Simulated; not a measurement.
## Geometry relaxation, with input and output: PbF$_{2}$ (part 1 of 2)

- system: PbF$_{2}$ (12 atoms in the cell)
- method: DFT, PBE, plane-wave PAW, default files, scalar-relativistic, no spin polarisation

The structure derives from a Materials Project entry. It belongs to a series of runs on one base structure; here: ions relaxed at fixed cell.

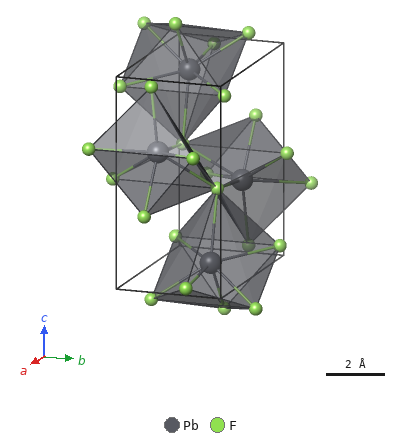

Fig. 1: The input geometry (polyhedral view of the cell of the calculation, seen slightly off an axis; polyhedra are completed across the faces of the cell).

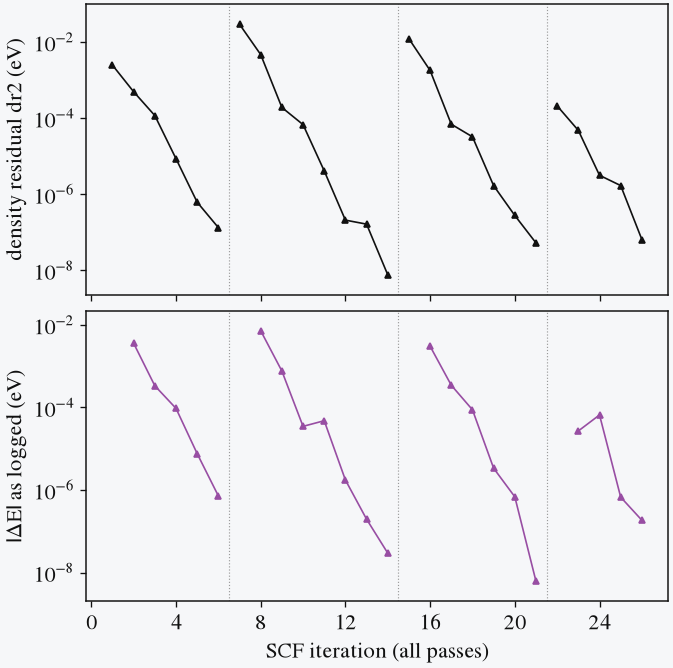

Fig. 2: Convergence of the self-consistent field: density residual dr2 and size of the energy change against the SCF iteration. The dotted lines part the SCF passes of the relaxation: geometry steps, rejected trials and re-solves on a re-selected basis. The passes take 6, 8, 7 and 5 iterations.

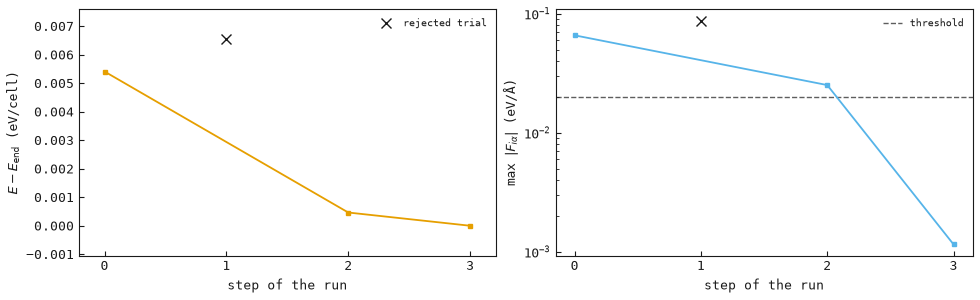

Fig. 3: Progress of the relaxation, step by step (the first geometry is step 0 here and step 1 in the log).

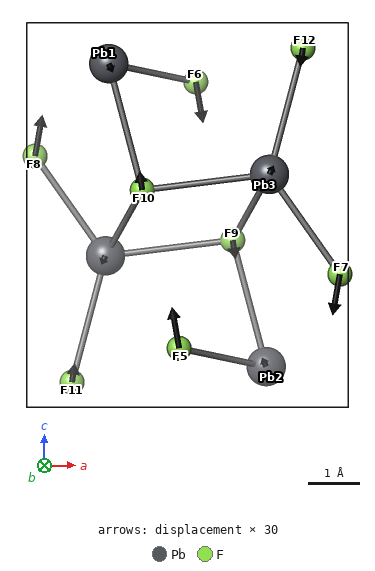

Fig. 4: The starting structure with the displacements as black arrows, magnified 30 times (ball-and-stick view of the cell of the calculation, along the b axis). The largest moves, 0.028 Å, are those of F5, F6, F7 and F8. By element the largest moves are F 0.028 Å, Pb 0.007 Å. The cell doesn't change. Among the contacts that change: Pb1–F5 2.434 → 2.457 Å, Pb1–F10 2.608 → 2.588 Å, Pb1–F11 2.453 → 2.464 Å, Pb1–F6 2.628 → 2.633 Å. The space group stays Pnma (No. 62). The energy falls by 5.4 meV per cell of the calculation in 3 geometry steps. The largest force component goes from 0.066 to 0.0012 eV/Å. The line search rejected the trial step at point 1 (counted from 0) and went back. (Atoms are counted from 1 in the order of the input.)

The input that produced these results follows, with the program's output.

Input
```yaml
crystal:
  lattice:
    - [6.40810393, 0.0, 0.0]
    - [0.0, 3.87964277, 0.0]
    - [0.0, 0.0, 7.66379463]
  atoms:
    - { symbol: Pb, position: [0.25507947, 0.25, 0.89405554] }
    - { symbol: Pb, position: [0.74492053, 0.75, 0.10594446] }
    - { symbol: Pb, position: [0.75507947, 0.25, 0.60594446] }
    - { symbol: Pb, position: [0.24492053, 0.75, 0.39405554] }
    - { symbol: F, position: [0.47409676, 0.25, 0.15347941] }
    - { symbol: F, position: [0.52590324, 0.75, 0.84652059] }
    - { symbol: F, position: [0.97409676, 0.25, 0.34652059] }
    - { symbol: F, position: [0.02590324, 0.75, 0.65347941] }
    - { symbol: F, position: [0.6407953, 0.75, 0.43486462] }
    - { symbol: F, position: [0.3592047, 0.25, 0.56513538] }
    - { symbol: F, position: [0.1407953, 0.75, 0.06513538] }
    - { symbol: F, position: [0.8592047, 0.25, 0.93486462] }
kpoints:
  mp_grid: { grid: [4, 7, 4] }
scf:
  occupations: { method: fermi_dirac, width: 0.01 }
hamiltonian:
  xc: pbe
  pseudopotentials: { kind: paw }
output:
  forces: true
  stress: true
  populations: true
  efg: { contact_densities: true }
relax:
  f_tol: 0.02
  max_steps: 60
```

Launch command:
```bash
dft run input.yaml --threads 1 --pin off --max-ram 3072MiB --backend cpu --events-out ev --progress --plain --runs-dir out
```

The program's output
```
Warning: output.stress: scf.convergence.dr2_threshold = 1e-7 eV (the SCF's general default) is looser than the 1.2e-9 eV advised for a printed stress (1e-10 eV for each atom of the cell: 12). What an SCF threshold leaves in a stress goes as its square root, and in the free energy as the threshold itself, and one threshold admits the most on a small cell: of the crystals measured, under no hybrid functional and no lock of the moments, on runs that ended without the residual-converged pass, on stresses that held no estimate of that error, the worst erred by over 100 MPa in a component at 1e-7 eV an atom and by under 5 at 1e-10. Every solve of this run answers to scf.convergence.dr2_threshold, and the tensor of one is reported: a single SCF on the reported geometry and on this run's grids (its basis.xc_grid and basis.ecutrho_ratio typed), with scf.convergence.dr2_threshold at 1.2e-9 eV or tighter, prints it and tightens no other solve. Else set scf.convergence.dr2_threshold to 1.2e-9 eV or tighter. The threshold is an SCF's pass mark: one that does not reach it within its budget of iterations ends unconverged, or closes short of it on a stop that the run arms, and scf.convergence.dr2_threshold's page says what that costs each kind of run
Pb: output.efg is read without spin–orbit coupling, which moves field gradients at and beside such atoms by some per cent and up to a factor of two; PAW files take it under magnetization.noncollinear and magnetization.spin_orbit
Engine: dft, aarch64-unknown-linux-gnu
Pseudopotentials: kind: paw
Pseudopotential: Pb, paw, valence charge 14, recommended cutoff 420 eV (normal), Pb.paw
Pseudopotential: F, paw, valence charge 7, recommended cutoff 420 eV (normal), F.paw
Functional definition: PBE
  parameter kappa = 0.804
  parameter beta = 0.06672455060314922
  exchange = pbe_x(kappa = kappa, mu = beta*pi^2/3)
  correlation = pbe_c(beta = beta)
Crystal: 12 atoms, lattice volume = 190.531 Å³
Basis set: ecut = 420 eV, 3749 PW (Γ), exchange–correlation on 90×54×108 points (8 copies of the dense FFT grid, shifted against one another)
Bands: 68, of which v1, the nominal top of the filled ones, is band 56 counted from 1 (55 counted from 0)
Symmetry: 8 space group operations
Space group: Pnma (ITA 62), of the structure as read, at distance tolerance 5.8e-5 Å
k-points: 36 of 112
Non-local potential: Pb, projectors of the file, l = 0: 2, l = 1: 2, l = 2: 2, l = 3: 2
Non-local potential: F, projectors of the file, l = 0: 2, l = 1: 2, l = 2: 1
PAW form: soft (Blöchl's): semilocal exchange-correlation on the pseudo side does not see the compensation charge
PAW one-centre angular grid: Pb, 590 points (default); XC on 64 Gauss nodes
PAW one-centre angular grid: F, 110 points (default); XC on 64 Gauss nodes
Initial density: superposition of atomic densities (neutral atoms: chi_scale 0, normalization atom), corrected by the library's trained network
Initial wavefunctions: pseudopotential atomic-orbital guess
Functional: x = pbe(κ = 0.804, μ = 0.2195149727645171), c = pbe(β = 0.06672455060314922)
SCF iter   1: F=—  HF=-54098.452683 eV  |F-HF|=—  |Δ(HF+E_count)|=         —  Δρ=1.25e-3  dr2=2.47e-3  ethr=1.77e-3  ⟨swp⟩=6.4  Hψ=9631  notcnv=0  defer=2
preconditioner: auto → Resta (q_TF=auto, 2.497 Å⁻¹)  ε∞=4.1  [insulator: Δε(μ)=4.329 eV  Ē_g=16.199 eV  σ=0.010 eV  W_gap=1.00  n_scr=44 (ndim 8)  ℏωp=28.5 eV  f_vac=0.034  D(μ)=0.00/eV (n_scr^D=0)  ε∞_Penn≈4.1]
SCF iter   2: F=—  HF=-54098.456279 eV  |F-HF|=—  |Δ(HF+E_count)|=   3.60e-3  Δρ=6.64e-4  dr2=4.94e-4  ethr=2.20e-6  ⟨swp⟩=2.8  Hψ=5230  notcnv=0  defer=263
SCF iter   3: F=—  HF=-54098.456615 eV  |F-HF|=—  |Δ(HF+E_count)|=   3.36e-4  Δρ=2.94e-4  dr2=1.17e-4  ethr=4.41e-7  ⟨swp⟩=2.0  Hψ=3579  notcnv=0  defer=263
iter 4 did not close the SCF: its close was put off for the readings that it lacked (scf_convergence_deferred on its scf_iter line)
SCF iter   4: F=-54098.456717 eV  HF=-54098.456710 eV  |F-HF|=6.16e-6  |Δ(HF+E_count)|=   9.52e-5  Δρ=6.49e-5  dr2=8.60e-6  ethr=1.05e-7  ⟨swp⟩=2.0  Hψ=3193  notcnv=0  defer=263
iter 5 did not close the SCF: its close was put off for the readings that it lacked (scf_convergence_deferred on its scf_iter line)
SCF iter   5: F=-54098.456719 eV  HF=-54098.456718 eV  |F-HF|=5.55e-7  |Δ(HF+E_count)|=   7.61e-6  Δρ=1.99e-5  dr2=6.18e-7  ethr=7.68e-9  ⟨swp⟩=2.2  Hψ=3592  notcnv=0  defer=263
SCF iter   6: F=-54098.456719 eV  HF=-54098.456719 eV  |F-HF|=7.78e-8  |Δ(HF+E_count)|=   7.20e-7  Δρ=1.05e-5  dr2=1.33e-7  ethr=5.52e-10  ⟨swp⟩=1.9  Hψ=6795  notcnv=0
SCF 1 converged in 6 iterations: F = -54098.456719 eV  dr2 = 1.33e-7
  greatest PAW one-centre occupation: 0.984 electrons in one spin orbital (limit 2), on the Pb atom at site 3 (counted from 0), in its partial waves of l = 2
relax step   1: F+E_penalty+E_count = -54098.45671873 eV  Δ(F+E_penalty+E_count) = +0.000e0 eV  max|allowed force component| = 6.592e-2 eV/Å  Δτ_max = 0.0000 Å  (6 SCF iters, dr2 threshold 1.00e-5 eV, accepted)
Initial density: handed on by an earlier stage of this run
Initial wavefunctions: those handed on with the density
iter 1 solved again at ethr=2.40e-5 eV; its pass at ethr=3.10e-3 eV (dr2=2.69e-2 eV) is discarded
SCF iter   1: F=—  HF=-54098.463519 eV  |F-HF|=—  |Δ(HF+E_count)|=         —  Δρ=4.78e-3  dr2=2.93e-2  ethr=2.40e-5  ⟨swp⟩=2.0  Hψ=7451  notcnv=0  defer=264
preconditioner: auto → Resta (q_TF=auto, 2.497 Å⁻¹)  ε∞=4.1  [insulator: Δε(μ)=4.287 eV  Ē_g=16.174 eV  σ=0.010 eV  W_gap=1.00  n_scr=44 (ndim 8)  ℏωp=28.5 eV  f_vac=0.031  D(μ)=0.00/eV (n_scr^D=0)  ε∞_Penn≈4.1]
SCF iter   2: F=—  HF=-54098.456270 eV  |F-HF|=—  |Δ(HF+E_count)|=   7.25e-3  Δρ=2.13e-3  dr2=4.68e-3  ethr=2.40e-5  ⟨swp⟩=3.0  Hψ=4065  notcnv=0  defer=264
SCF iter   3: F=—  HF=-54098.455505 eV  |F-HF|=—  |Δ(HF+E_count)|=   7.65e-4  Δρ=4.55e-4  dr2=1.91e-4  ethr=4.18e-6  ⟨swp⟩=2.0  Hψ=4086  notcnv=0  defer=264
SCF iter   4: F=—  HF=-54098.455540 eV  |F-HF|=—  |Δ(HF+E_count)|=   3.49e-5  Δρ=2.17e-4  dr2=6.76e-5  ethr=1.71e-7  ⟨swp⟩=2.0  Hψ=4200  notcnv=0  defer=264
SCF iter   5: F=—  HF=-54098.455587 eV  |F-HF|=—  |Δ(HF+E_count)|=   4.78e-5  Δρ=3.76e-5  dr2=4.11e-6  ethr=6.03e-8  ⟨swp⟩=2.0  Hψ=3823  notcnv=0  defer=264
SCF iter   6: F=—  HF=-54098.455589 eV  |F-HF|=—  |Δ(HF+E_count)|=   1.75e-6  Δρ=1.10e-5  dr2=2.09e-7  ethr=3.67e-9  ⟨swp⟩=2.0  Hψ=3805  notcnv=0  defer=264
SCF iter   7: F=—  HF=-54098.455589 eV  |F-HF|=—  |Δ(HF+E_count)|=   1.96e-7  Δρ=1.16e-5  dr2=1.64e-7  ethr=8.93e-11  ⟨swp⟩=5.0  Hψ=8584  notcnv=0
SCF iter   8: F=-54098.455589 eV  HF=-54098.455589 eV  |F-HF|=5.59e-9  |Δ(HF+E_count)|=   2.95e-8  Δρ=2.15e-6  dr2=7.64e-9  ethr=8.93e-11  ⟨swp⟩=3.7  Hψ=9139  notcnv=0
SCF 2 converged in 8 iterations: F = -54098.455589 eV  dr2 = 7.64e-9
  greatest PAW one-centre occupation: 0.984 electrons in one spin orbital (limit 2), on the Pb atom at site 1 (counted from 0), in its partial waves of l = 2
relax step   2: F+E_penalty+E_count = -54098.45558934 eV  Δ(F+E_penalty+E_count) = +1.129e-3 eV  max|allowed force component| = 8.753e-2 eV/Å  Δτ_max = 0.0507 Å  (8 SCF iters, rejected (line search))
SCF iter   1: F=—  HF=-54098.464977 eV  |F-HF|=—  |Δ(HF+E_count)|=         —  Δρ=2.85e-3  dr2=1.22e-2  ethr=8.66e-5  ⟨swp⟩=6.1  Hψ=5767  notcnv=0  defer=263
preconditioner: auto → Resta (q_TF=auto, 2.497 Å⁻¹)  ε∞=4.1  [insulator: Δε(μ)=4.311 eV  Ē_g=16.182 eV  σ=0.010 eV  W_gap=1.00  n_scr=44 (ndim 8)  ℏωp=28.5 eV  f_vac=0.031  D(μ)=0.00/eV (n_scr^D=0)  ε∞_Penn≈4.1]
SCF iter   2: F=—  HF=-54098.461926 eV  |F-HF|=—  |Δ(HF+E_count)|=   3.05e-3  Δρ=1.26e-3  dr2=1.79e-3  ethr=1.09e-5  ⟨swp⟩=3.0  Hψ=4741  notcnv=0  defer=263
SCF iter   3: F=—  HF=-54098.461580 eV  |F-HF|=—  |Δ(HF+E_count)|=   3.46e-4  Δρ=2.82e-4  dr2=6.93e-5  ethr=1.60e-6  ⟨swp⟩=2.0  Hψ=4082  notcnv=0  defer=263
SCF iter   4: F=—  HF=-54098.461668 eV  |F-HF|=—  |Δ(HF+E_count)|=   8.80e-5  Δρ=1.57e-4  dr2=3.23e-5  ethr=6.19e-8  ⟨swp⟩=2.0  Hψ=4201  notcnv=0  defer=263
SCF iter   5: F=—  HF=-54098.461664 eV  |F-HF|=—  |Δ(HF+E_count)|=   3.37e-6  Δρ=2.36e-5  dr2=1.68e-6  ethr=2.88e-8  ⟨swp⟩=2.0  Hψ=3049  notcnv=0  defer=263
SCF iter   6: F=—  HF=-54098.461665 eV  |F-HF|=—  |Δ(HF+E_count)|=   6.84e-7  Δρ=1.50e-5  dr2=2.77e-7  ethr=1.50e-9  ⟨swp⟩=2.0  Hψ=4057  notcnv=0  defer=263
SCF iter   7: F=-54098.461665 eV  HF=-54098.461665 eV  |F-HF|=2.15e-8  |Δ(HF+E_count)|=   6.13e-9  Δρ=6.55e-6  dr2=5.26e-8  ethr=8.93e-11  ⟨swp⟩=5.0  Hψ=8295  notcnv=0
SCF 3 converged in 7 iterations: F = -54098.461665 eV  dr2 = 5.26e-8
relax step   3: F+E_penalty+E_count = -54098.46166495 eV  Δ(F+E_penalty+E_count) = -4.946e-3 eV  max|allowed force component| = 2.517e-2 eV/Å  Δτ_max = 0.0247 Å  (7 SCF iters, accepted)
SCF iter   1: F=—  HF=-54098.462090 eV  |F-HF|=—  |Δ(HF+E_count)|=         —  Δρ=5.22e-4  dr2=2.10e-4  ethr=5.76e-6  ⟨swp⟩=4.3  Hψ=5609  notcnv=0  defer=263
preconditioner: auto → Resta (q_TF=auto, 2.497 Å⁻¹)  ε∞=4.1  [insulator: Δε(μ)=4.302 eV  Ē_g=16.175 eV  σ=0.010 eV  W_gap=1.00  n_scr=44 (ndim 8)  ℏωp=28.5 eV  f_vac=0.031  D(μ)=0.00/eV (n_scr^D=0)  ε∞_Penn≈4.1]
SCF iter   2: F=—  HF=-54098.462063 eV  |F-HF|=—  |Δ(HF+E_count)|=   2.70e-5  Δρ=2.51e-4  dr2=4.76e-5  ethr=1.88e-7  ⟨swp⟩=2.0  Hψ=4538  notcnv=0  defer=263
SCF iter   3: F=—  HF=-54098.462128 eV  |F-HF|=—  |Δ(HF+E_count)|=   6.60e-5  Δρ=4.83e-5  dr2=3.15e-6  ethr=4.25e-8  ⟨swp⟩=3.1  Hψ=4240  notcnv=0  defer=263
SCF iter   4: F=—  HF=-54098.462129 eV  |F-HF|=—  |Δ(HF+E_count)|=   6.71e-7  Δρ=3.53e-5  dr2=1.69e-6  ethr=2.81e-9  ⟨swp⟩=2.0  Hψ=4057  notcnv=0  defer=263
SCF iter   5: F=-54098.462129 eV  HF=-54098.462129 eV  |F-HF|=4.45e-8  |Δ(HF+E_count)|=   1.85e-7  Δρ=6.30e-6  dr2=6.47e-8  ethr=8.93e-11  ⟨swp⟩=4.0  Hψ=10607  notcnv=0
SCF 4 converged in 5 iterations: F = -54098.462129 eV  dr2 = 6.47e-8
relax step   4: F+E_penalty+E_count = -54098.46212903 eV  Δ(F+E_penalty+E_count) = -4.641e-4 eV  max|allowed force component| = 1.154e-3 eV/Å  Δτ_max = 0.0058 Å  (5 SCF iters, accepted)
NSCF: frozen V_eff on 36 k-points
the band table was solved once a step of the walk had ended and its energy, with any forces and stress, was formed, with the checks that follow a solve (10926 applications of the Hamiltonian). They found nothing against the state; the energy, forces and stress were not computed again (output.eigenvalues in the input reference)
SCF converged after 5 iterations
Free energy (F): -54098.462129 eV
Harris-Foulkes:  -54098.462129 eV  (|F-HF|=4.45e-8)
Internal energy: -54098.462129 eV  (E = F + TS)
E sigma→0 (E₀):  -54098.462129 eV
Fermi energy:    8.319563 eV
```

Timing: the run behind this (12 atoms in its input) took 2 min of wall time on one thread of Arm Neoverse V1, with a peak memory of 0.67 GiB. The host was shared with other jobs. The program was a development build.
